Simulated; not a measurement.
# Bands of AlGaN₂ along high-symmetry lines

AlGaN₂, trigonal, space group P3m1 (No. 156), a = 3.119 Å and c = 5.053 Å. These bands were calculated with the LDA functional (a plane-wave cutoff of 420 eV and 9 × 9 × 6 k-points). Dots are the computed points. Zero is the top of the valence band.

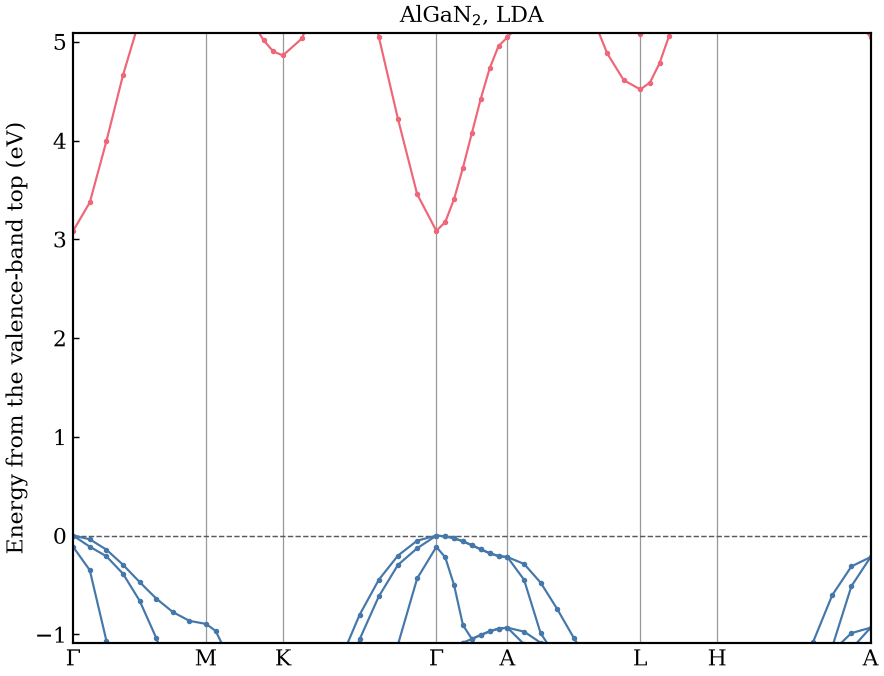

## Questions

1. Where on the path does the valence band peak?
2. Where does the lowest empty state lie?
3. Is the gap on this path direct, and how large is it?

## Answers

1. At Γ.
2. At Γ.
3. Direct, 3.09 eV.

Gaps from LDA tend to fall short of measured ones, often by a third or more. The structure is taken as given: this run doesn't tell whether it is the form that the compound takes at room conditions.

Run times and hardware (LDA, AlGaN2, 4 atoms, k-mesh 9×9×6, cutoff 420 eV), all on 2 threads of Arm Neoverse V2, shared host:

| run | dense mesh | wall time |
| --- | --- | --- |
| cell relaxation | – | 6.8 s |
| SCF, dense-mesh levels and bands, from a saved state | 18×18×10 | 13 s |
